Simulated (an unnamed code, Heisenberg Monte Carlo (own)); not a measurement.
# MnS: the spin model worked by hand

The couplings of MnS come from one DFT run. What ordering temperature do they give in mean field, and can the program's values be reproduced by hand?

Main program and level: unnamed code; PBEsol with U = 4 eV on Mn d; plane-wave spin-polarised DFT, collinear, default PAW files, exchange couplings from one run's states.

The experiments to compare with:

“Single-Crystal and Powder Neutron Diffraction Study of FeXMn1-XS Solid Solutions” (2011, arxiv:1108.4537) reports for MnS, rock salt, by neutron diffraction (x = 0): ordering temperature (Neel temperature) 150 K.

The database entry behind the starting cell differs from later determinations by our own check (an axis about 0.2 % short against later determinations), so it need not match the best structure at ambient conditions.

In doubt: couplings from runs with rigid moments are approximate, which bears on exchange couplings and what follows from them.

### 1. The structure

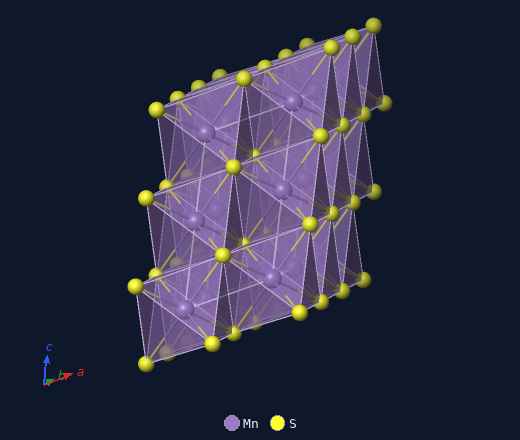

The cell as given, slightly off an axis (manganese light purple, sulfur yellow). 1×2×1 cells are drawn. Some periodic images of atoms are drawn too.

### 2. What the run gave

The input, input.yaml:

```yaml
crystal:
  lattice:
    - [0.0, 2.6045, 2.6045]
    - [2.6045, 0.0, 2.6045]
    - [5.209, 5.209, 0.0]
  atoms:
    - { symbol: Mn, position: [0.0, 0.0, 0.0], spin: 4.4 }
    - { symbol: Mn, position: [0.0, 0.0, 0.5], spin: -4.4 }
    - { symbol: S, position: [0.5, 0.5, 0.25] }
    - { symbol: S, position: [0.5, 0.5, 0.75] }
magnetization:
  spin_polarized: true
kpoints:
  mp_grid: { grid: [10, 10, 5] }
  band_path:
    path:
      - [0.0, 0.0, 0.0]
      - [0.0, 0.0, -0.5]
      - [0.3125, 0.625, 0.125]
      - [0.3125, 0.6875, 0.5]
      - [0.5, 0.5, 0.5]
      - [0.0, 0.0, 0.0]
      - [0.34375, 0.6875, 0.6875]
    npoints: 11
hamiltonian:
  xc: pbesol
  hubbard: { sites: [{ species: Mn, l: d, u_eff: 4.0 }] }
scf:
  occupations: { method: fermi_dirac, width: 0.1 }
  lower_state_search: "off"
output:
  write_bands: true
  eigenstates:
    nscf_kmesh: { grid: [10, 10, 5] }
    top_band: c31
    exchange_couplings: { magnetic: [{ species: Mn }] }
checkpoint:
  read: ground.run
```

Launch:

```sh
$ dft run input.yaml --threads 4 --pin off --max-ram 8192MiB --backend cpu --events-out ev --progress --plain --runs-dir out
```

Numbers of over 12 decimals in the logs are rounded to 6 here.

Log:

```text
[...]
k-point 1 ↑: bands = [... 17 lower, 8.1597, 8.1597, 9.0827, 9.0827, 12.5575, 12.6512, 12.6512, 13.0291, ... 6 higher]
  k-point 2 ↑: bands = [... 17 lower, 7.8996, 7.8996, 9.4003, 9.4003, 12.3818, 12.5745, 12.5745, 13.2475, ... 6 higher]
  k-point 57 ↓: bands = [... 17 lower, 6.0870, 6.6608, 7.5030, 8.5451, 12.1968, 12.9989, 13.1047, 13.1272, ... 6 higher]
Occupation matrices written to <dir>
[key lines of the parts left out:]
SCF converged after 2 iterations
Magnetization: 0.0000 μB (21.0000 up, 21.0000 down)
Free energy (F): -9507.400890 eV
Fermi energy:    10.521613 eV
```

It took 5.6 min on 4 threads of Arm Neoverse N1, shared host; peak memory 1.3 GiB.

This run about the antiferromagnetic state, at constrained moments, gave the couplings below. The convention is E = −Σ J_ij e_i·e_j over ordered pairs of unit vectors, so every pair counts twice and J > 0 favours parallel moments. The Mn atoms that carry the moments see the same couplings, so one of them stands for all; s is +1 for neighbours whose moment is parallel in this state and −1 for opposed ones.

| distance (Å) | neighbours z | s | J (meV) |
| --- | --- | --- | --- |
| 3.68 | 6 | +1 | -0.664 |
| 3.68 | 6 | -1 | -0.624 |
| 5.21 | 6 | -1 | -2.18 |
| 6.38 | 6 | +1 | -0.0963 |
| 6.38 | 6 | +1 | -0.0897 |
| 6.38 | 12 | -1 | -0.114 |
| 7.37 | 6 | +1 | -0.224 |
| 7.37 | 6 | +1 | -0.237 |
| 8.24 | 12 | +1 | -0.0936 |
| 8.24 | 12 | -1 | -0.0955 |
| 9.02 | 8 | -1 | -0.0226 |

Shells beyond 9.02 Å are left out: from this cut on the running sum stays, over the next shells, within 2.5 % of the sum out to 11.1 Å, so closeness to the program's value is partly built in; the exercise shows the formula.

### 3. The molecular field

In mean field each spin sees h = 2 J₀ m along its own direction, with J₀ = Σ z s J (the 2 comes from counting each pair twice). For classical unit spins m = coth x − 1/x with x = h/k_BT, which is x/3 for small x, so order sets in at k_BT = 2 J₀/3.

| distance (Å) | z × s × J | term (meV) | running J₀ (meV) | 2 J₀/3k_B (K) |
| --- | --- | --- | --- | --- |
| 3.68 | 6 × (+1) × (-0.664) | -3.98 | -3.98 | -30.8 |
| 3.68 | 6 × (-1) × (-0.624) | 3.74 | -0.240 | -1.86 |
| 5.21 | 6 × (-1) × (-2.18) | 13.1 | 12.8 | 99.3 |
| 6.38 | 6 × (+1) × (-0.0963) | -0.578 | 12.3 | 94.9 |
| 6.38 | 6 × (+1) × (-0.0897) | -0.538 | 11.7 | 90.7 |
| 6.38 | 12 × (-1) × (-0.114) | 1.37 | 13.1 | 101 |
| 7.37 | 6 × (+1) × (-0.224) | -1.34 | 11.7 | 90.9 |
| 7.37 | 6 × (+1) × (-0.237) | -1.42 | 10.3 | 79.9 |
| 8.24 | 12 × (+1) × (-0.0936) | -1.12 | 9.20 | 71.2 |
| 8.24 | 12 × (-1) × (-0.0955) | 1.15 | 10.3 | 80.1 |
| 9.02 | 8 × (-1) × (-0.0226) | 0.181 | 10.5 | 81.5 |

With k_B = 0.08617 meV/K: T = 2 × 10.53 / (3 × 0.08617) = 81.5 K. The program, summing all shells, gives 83.2 K.

### 4. Energies of other orders

The energy of a collinear order is −Σ z s J a spin, with the signs s of that order. Summed by program over every pair out to 11.1 Å, against the free energies of self-consistent runs at a smearing of 0.1 eV (meV a magnetic atom, above «antiferro q=(0,0,1/2) +−»; q in fractions of the reciprocal vectors of the smallest cell):

| typed order | from the couplings | self-consistent | largest moment (μB) |
| --- | --- | --- | --- |
| antiferro q=(0,1/2,1/2) +− | 22.4 | 35.8 | 4.47 |
| ferro + | 39.2 | 53.1 | 4.49 |

### 5. Results

| Property | Result |
| --- | --- |
| J₀ from the table | 10.5 meV |
| mean-field temperature by hand | 81.5 K |
| mean-field temperature of the program | 83.2 K |

In words: The table gives J₀ = 10.5 meV and a mean-field temperature of 81.5 K, 2.0 % from the program's value. Summed by distance, the neighbours at 5.21 Å support the order most, with 13.1 meV. The negative terms, 6 of 11, work against the order and lower J₀ by 8.99 meV together. The couplings miss the energies of the other orders by up to 37 %; leaving out the last 1 Å of pairs moves the sums by up to 0.265 meV. Fluctuations lower the estimate: 50.8 K by Monte Carlo (own code), smoothed heat-capacity peak, against 83.2 K in mean field. Possible causes of the miss against experiment: the U used is a customary value (see the range over U); classical spins order lower than quantum ones.

What this leaves open: The temperatures are classical; the common factor (S+1)/S = 1.4 would raise each of them, so which level comes nearest to experiment can rest on a cancellation. On simple test lattices, Monte Carlo cells of this size put the heat-capacity peak about 5 % under the transition. Couplings at another state differ pair by pair by 25 % of their summed size (both at rigid moments); this tests the other formula, not the couplings tabled. In sibling runs with other settings (the kind of rotation, the Hubbard U, the functional and Hund's J; 7 of 7 at rigid moments) the mean-field temperature, where this order stays the lowest by its couplings, runs from 55.2 to 315 K; it is not, or not firmly, in 1 (LDA with U = 4 eV on Mn d). This exercise is set only for crystals whose listed pairs give the program's mean-field value within 4 %, so that agreement is no test of the method. Temperatures are for classical spins of fixed length. The cell is a database entry; whether it is the phase that this substance takes at low temperature was not checked, so the results belong to this structure alone. The program's own search for lower states was off in the run that this rests on.

Computed beside measured:

| quantity | measured | mean field, by hand | Monte Carlo (own code), smoothed heat-capacity peak |
| --- | --- | --- | --- |
| ordering temperature (K) | 150 | 81 (-45.7 %) | 51 (-66.1 %) |

Measured values from arxiv:1108.4537 (2011).

How well it matches: For the ordering temperature, of the levels listed nearest comes mean field, by hand (-45.7 %) and farthest Monte Carlo (own code), smoothed heat-capacity peak (-66.1 %). No cell relaxation is part of this session.

[Logs and program files are shortened in this print: banners, set-up blocks, solver, clock and traceback lines can be left out without a mark of their own.]

[Logs are printed without paths, hosts, clocks, repeated set-up lines and the standing remarks that a program may print on its own settings, such as how far it seeks lower states.]

[Hosts, paths, dates, database ids (printed as entryN), source tags and the programs' standing remarks are cut or masked in the printed files.]

[Where a cell is said to come from a database of computed structures, the database is the Materials Project.]
